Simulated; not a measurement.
# Angle-resolved view of bilayer VO2F, part 4 of 5

How far below the vacuum do the levels of bilayer VO2F lie, and where along the normal do they sit?

DFT, LDA+U, plane-wave PAW, default files, scalar-relativistic (the session's first sound run).

So far, ionisation potential, upper face (eV): step 3 (relaxation) 8.87.

### Step 4. Layer-resolved bands, DOS and potential (continued)

Shapes are the site's partial DOS without matrix elements, which overweights lines from ligand s bands. Emission peaks, by row:

| line | energy (eV) | height (%) |
| --- | --- | --- |
| F K | -4.16 | 100 |
| F K, E along x | -3.86 | 111.1 |
| F K, E along y | -3.66 | 84.7 |
| F K, E along y | -1.56 | 54.57 |
| F K, E along z | -5.41 | 92.27 |
| F K, E along z | -4.31 | 113.9 |
| O K | -4.16 | 83.82 |
| O K | -2.71 | 100 |
| O K | -1.71 | 97.38 |
| O K, E along x | -4.36 | 102 |
| O K, E along x | -2.81 | 82.75 |
| O K, E along y | -4.16 | 81.65 |
| O K, E along y | -3.01 | 79.02 |
| O K, E along y | -1.66 | 92.36 |
| O K, E along z | -2.66 | 139.6 |
| O K, E along z | -1.71 | 125.9 |
| V L-alpha | -16.66 | 9.76 |
| V L-alpha | -4.36 | 100 |

The spectra weight each projected shell by its atomic cross section (Dirac–Hartree–Slater) and angular factor, for linear light with the analyser at 10° from the polarisation. Broadening, on top of any smearing of the DOS itself: a Gaussian of 0.1 eV and a Lorentzian of 0.05 eV plus 0.08 times the binding energy (full widths), Fermi edge at 77 K. Each atom is damped by exp[−depth/(λ cos θ)], θ = 30° from the normal, λ from the universal curve. Curves are cut 10 eV under the photon energy, above any shell that the free atom's threshold puts out of reach, or at the lower edge of the window: 11.2 eV at 21.2 eV, 24.4 eV at 100 eV, 24.4 eV at 900 eV, 24.4 eV at 1486.7 eV and 24.4 eV at 5414.7 eV. A star in tables and legends marks shells that hold the states left over by the projection (0.4 % of the filled ones), a stand-in for orbitals that the files don't project on. Dipole terms alone, which is rough above 3 keV; no background, satellites or final-state effects.

Share of each shell in the spectrum's area (%), by photon energy:

| shell | 21.2 eV | 100 eV | 900 eV | 1486.7 eV | 5414.7 eV |
| --- | --- | --- | --- | --- | --- |
| F 2s | 0.0 | 9.6 | 35.7 | 39.9 | 44.6 |
| F 2p | 27.0 | 35.9 | 9.4 | 5.7 | 1.4 |
| O 2s | 0.0 | 11.2 | 40.5 | 45.1 | 49.2 |
| O 2p | 64.0 | 27.3 | 6.8 | 4.1 | 1.0 |
| V 4s | 0.0 | 0.1 | 0.8 | 1.3 | 3.1 |
| V 3d | 9.0 | 15.8 | 6.5 | 3.8 | 0.6 |

Regions along c: top from 12.8 to 18.6 Å, middle from 9.4 to 12.8 Å. The top region's edge passes close to a layer, so the weights are only a guide.

The largest force component on a free atom is 0.081 eV/Å. The relaxation held a dispersion term that this run leaves out, so the two needn't agree; the term doesn't enter the levels. The starting moments died away, so the state found is non-magnetic.

### Step 5. Core holes

System of this step: VO2F. The cell holds 32 atoms: 8 F, 16 O and 8 V. Its edges and angles: a = 6.213 Å, b = 7.720 Å, c = 22.500 Å, α = 90.0°, β = 90.0°, γ = 90.0°. It derives from VO2F. How the cell was made: sheets cut from a layered crystal; 2 sheets. Regions: L1, 4 atoms (4 F); L2, 8 atoms (4 V and 4 O); L3, 4 atoms (4 O); mid, 4 atoms (4 F); rest, 12 atoms (8 O and 4 V). Vacuum lies along c.

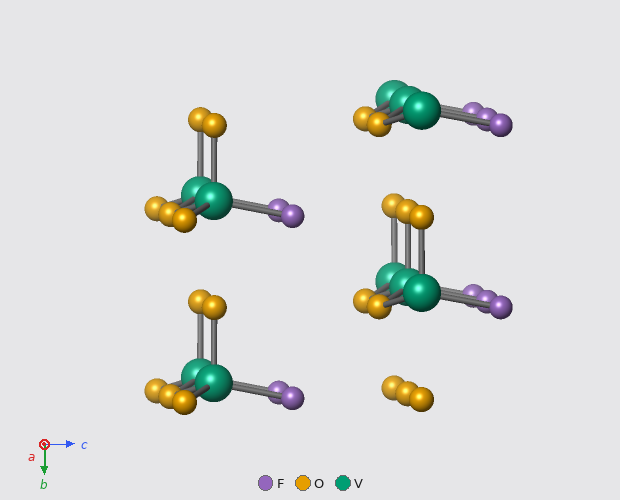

The cell of this step (fluorine purple, oxygen orange, vanadium teal). Bonds to atoms that aren't drawn are left out. Some periodic images of atoms are drawn too.

Core levels are what XPS measures. Each chosen atom gets a core hole in a self-consistent pass of its own, in a cell repeated 2×2×1 to part the hole from its images.

input.yaml reads:

```yaml
crystal:
  lattice:
    - [6.212898127, 0.0, 0.0]
    - [0.0, 7.7203684358, 0.0]
    - [0.0, 0.0, 22.4998047541]
  atoms:
    - { symbol: F, position: [0.0, 0.0802703859, 0.6487779765] }
    - { symbol: F, position: [0.0, 0.5802703859, 0.6487779765] }
    - { symbol: F, position: [0.5, 0.0802703859, 0.6487779765] }
    - { symbol: F, position: [0.5, 0.5802703859, 0.6487779765] }
    - { symbol: O, position: [0.0, 0.3322716623, 0.5737655316] }
    - { symbol: O, position: [0.0, 0.8322716623, 0.5737655316] }
    - { symbol: O, position: [0.5, 0.3322716623, 0.5737655316] }
    - { symbol: O, position: [0.5, 0.8322716623, 0.5737655316] }
    - { symbol: V, position: [0.0, 0.0393208744, 0.5742111887], spin: 2.0 }
    - { symbol: V, position: [0.0, 0.5393208744, 0.5742111887], spin: 2.0 }
    - { symbol: V, position: [0.5, 0.0393208744, 0.5742111887], spin: 2.0 }
    - { symbol: V, position: [0.5, 0.5393208744, 0.5742111887], spin: 2.0 }
    - { symbol: O, position: [0.25, 0.0851546046, 0.5403013555] }
    - { symbol: O, position: [0.25, 0.5851546046, 0.5403013555] }
    - { symbol: O, position: [0.75, 0.0851546046, 0.5403013555] }
    - { symbol: O, position: [0.75, 0.5851546046, 0.5403013555] }
    - { symbol: F, position: [0.25, 0.3356138204, 0.458318564] }
    - { symbol: F, position: [0.25, 0.8356138204, 0.458318564] }
    - { symbol: F, position: [0.75, 0.3356138204, 0.458318564] }
    - { symbol: F, position: [0.75, 0.8356138204, 0.458318564] }
    - { symbol: O, position: [0.25, 0.0858940102, 0.3843936023] }
    - { symbol: O, position: [0.25, 0.5858940102, 0.3843936023] }
    - { symbol: O, position: [0.75, 0.0858940102, 0.3843936023] }
    - { symbol: O, position: [0.75, 0.5858940102, 0.3843936023] }
    - { symbol: V, position: [0.25, 0.2930333351, 0.3839325626], spin: 2.0 }
    - { symbol: V, position: [0.25, 0.7930333351, 0.3839325626], spin: 2.0 }
    - { symbol: V, position: [0.75, 0.2930333351, 0.3839325626], spin: 2.0 }
    - { symbol: V, position: [0.75, 0.7930333351, 0.3839325626], spin: 2.0 }
    - { symbol: O, position: [0.0, 0.3378288216, 0.3497164989] }
    - { symbol: O, position: [0.0, 0.8378288216, 0.3497164989] }
    - { symbol: O, position: [0.5, 0.3378288216, 0.3497164989] }
    - { symbol: O, position: [0.5, 0.8378288216, 0.3497164989] }
magnetization:
  spin_polarized: true
kpoints:
  mp_grid: { grid: [4, 4, 1] }
scf:
  occupations: { method: fermi_dirac, width: 0.02 }
  n_extra_bands: 8
hamiltonian:
  xc: lda
  pseudopotentials: { kind: paw }
  hubbard: [{ species: V, l: d, u_eff: 3.25 }]
output:
  forces: true
  write_potential: true
  volumetric_format: []
  core_levels:
    shells: { O: "1s", F: "1s", V: "2p" }
    counted_from: conduction_bottom
efield:
  axis: 3
  dipole_correction: true
```

Run with:

```bash
dft run input.yaml --threads 4 --pin off --max-ram 8192MiB --backend cpu --events-out ev --progress --plain --runs-dir out
```

Numbers of over 12 decimals in the logs are rounded to 6 here.

The program printed:

```text
Warning: the band count 136 (scf.n_extra_bands) hosts the net moment |M| = 16.0000 μB (N_el = 256) but caps the reachable moment at 2·n_bands − N_el = 16.0000 μB, below the 168 bands that the automatic rule leaves for it — a moment growing past the seed, or the majority channel's smearing tail, pins there with fewer empty majority states than that count leaves; raise or omit scf.n_extra_bands unless the cap is intended
F: projections on atomic orbitals take those of the free atom [He] 2s2 2p5, of charge +0.00 (hamiltonian.pseudopotentials.projection_atoms); the dataset's partial waves leave at most 1.6e-8 of an orbital's norm unspanned inside its sphere
O: projections on atomic orbitals take those of the free atom [He] 2s2 2p4, of charge +0.00 (hamiltonian.pseudopotentials.projection_atoms); the dataset's partial waves leave at most 1.9e-8 of an orbital's norm unspanned inside its sphere
V: projections on atomic orbitals take those of the free atom [Ne] 3s2 3p6 3d3 4s2, of charge +0.00 (hamiltonian.pseudopotentials.projection_atoms); the dataset's partial waves leave at most 5.8e-7 of an orbital's norm unspanned inside its sphere
scf.n_extra_bands = 8 over 128 filled bands (N_el = 256.0): the run solves 136 bands
Engine: dft, aarch64-unknown-linux-gnu
Pseudopotentials: kind: paw
Pseudopotential: F, paw, valence charge 7, recommended cutoff 420 eV (normal), F.paw
Pseudopotential: O, paw, valence charge 6, recommended cutoff 420 eV (normal), O.paw
Pseudopotential: V, paw, valence charge 13, recommended cutoff 420 eV (normal), V.paw
Functional definition: SPW92
  exchange = slater_x
  correlation = pw_c
Crystal: 32 atoms, lattice volume = 1079.223 Å³
Basis set: ecut = 420 eV, 21091 PW (Γ)
Bands: 136, of which v1, the nominal top of the filled ones, is band 128 counted from 1 (127 counted from 0)
Symmetry: 8 space group operations
k-points: 9 of 16 (time reversal used)
Non-local potential: F, projectors of the file, l = 0: 2, l = 1: 2, l = 2: 1
Non-local potential: O, projectors of the file, l = 0: 2, l = 1: 2, l = 2: 1
Non-local potential: V, projectors of the file, l = 0: 3, l = 1: 2, l = 2: 3, l = 3: 1
PAW form: soft (Blöchl's): semilocal exchange-correlation on the pseudo side does not see the compensation charge
PAW frozen core: F, regenerated for the run's functional, and the local potential with it (the file was generated under x = pbe(κ = 0.804, μ = 0.219515), c = pbe(β = 0.066725))
PAW frozen core: O, regenerated for the run's functional, and the local potential with it (the file was generated under x = pbe(κ = 0.804, μ = 0.219515), c = pbe(β = 0.066725))
[...]
atom  30  O      0.00000000    -0.00243663    -0.02270204
  atom  31  O     -0.00000000    -0.00243663    -0.02270204
  atom  32  O     -0.00000000    -0.00243663    -0.02270204
  max |Σ_I F_I| component: 5.22e-3 eV/Å
--- Band table (eV; the first three rows and the last of 18) ---
  k-point 0 ↑: bands = [... 124 lower, -4.4390, -4.1905, -3.7376, -3.3467, -2.1092, -1.8599, -1.7830, -1.6712, ... 4 higher]
  k-point 1 ↑: bands = [... 124 lower, -4.3733, -4.1491, -3.7983, -3.4986, -2.0115, -1.7703, -1.7233, -1.6914, ... 4 higher]
  k-point 2 ↑: bands = [... 124 lower, -3.9697, -3.9697, -3.9111, -3.9111, -1.8319, -1.8319, -1.7347, -1.7347, ... 4 higher]
  k-point 8 ↓: bands = [... 124 lower, -3.7440, -3.7440, -3.7440, -3.7440, -1.3674, -1.3674, -1.3674, -1.3674, ... 4 higher]
Occupation matrices written to <dir>
--- Core levels from the conduction bottom, as differences alone (as output.core_levels.counted_from types it; a hole's nearest image at 6.2 Å) ---
  atom         alike  shell      binding/eV   shift/eV difference/eV images/eV   SCF
  F 0              4     1s               –     +0.000       677.937         –    81
  O 4              4     1s               –          –             –         –     –
  V 8              4     2p               –          –             –         –     –
  O 12             4     1s               –          –             –         –     –
  F 16             4     1s               –          –             –         –     –
  O 20             4     1s               –          –             –         –     –
  V 24             4     2p               –          –             –         –     –
  O 28             4     1s               –          –             –         –     –
  the dataset of F with a 1s hole: scattering error 0.016 eV (0.001 eV in the local channel); free atom: scalar-relativistic, large and small components
  the dataset of O with a 1s hole: scattering error 0.001 eV (0.001 eV in the local channel); free atom: scalar-relativistic, large and small components
  the dataset of V with a 2p hole: scattering error 0.001 eV; free atom: scalar-relativistic, large and small components
  the two lines of V's 2p: 2p1/2 +4.609 eV and 2p3/2 -2.305 eV off its levels, 1 : 2 in strength
  F 0 1s: filled_band_counts_differ_across_k_points, seeded_moment_not_kept, stability_check_not_made
  O 4 1s: not solved: the run was stopped or passed its maximum of memory
  V 8 2p: not solved: the run was stopped or passed its maximum of memory
  O 12 1s: not solved: the run was stopped or passed its maximum of memory
  F 16 1s: not solved: the run was stopped or passed its maximum of memory
  O 20 1s: not solved: the run was stopped or passed its maximum of memory
  V 24 2p: not solved: the run was stopped or passed its maximum of memory
  O 28 1s: not solved: the run was stopped or passed its maximum of memory
Error: SIGTERM received: cancelled by the caller after 62 completed SCF iterations, in an analysis behind the self-consistent cycle: that cycle's result was reported, and what else the deck asks for behind it is given out only as far as it was finished by then, or is formed of that: a new run makes the rest, from the state that this one saved, where it saved one
[key lines of the parts left out:]
SCF converged after 22 iterations
Magnetization: 0.0000 μB (128.0000 up, 128.0000 down)
Free energy (F): -38100.645154 eV
Fermi energy:    -2.680176 eV
Dipole field:    D = -0.105409 V/Å  (p = -0.628677 e·Å, saw-weighted, corrected)
Work function:   Φ+ = 8.2845 eV   Φ− = 5.9128 eV
```

It took 43 min on 4 threads of Arm Neoverse V1, shared host; peak memory 7.1 GiB.

The run was cut off at the time limit after its SCF loop had closed; no result of it is taken.

The program's message: “Error: SIGTERM received: cancelled by the caller after 62 completed SCF iterations, in an analysis behind the self-consistent cycle: that cycle's result was reported, and what else the deck asks for b …”

(Part 4 of 5 ends here.)

[Logs are printed without paths, hosts, clocks, repeated set-up lines and the standing remarks that a program may print on its own settings, such as how far it seeks lower states.]

[Hosts, paths, dates, database ids (printed as entryN), source tags and the programs' standing remarks are cut or masked in the printed files.]

[Maps of the electrostatic potential energy from the program leave out the sawtooth potential of an applied field or a dipole correction, so their vacuum need not be flat; work functions include it.]
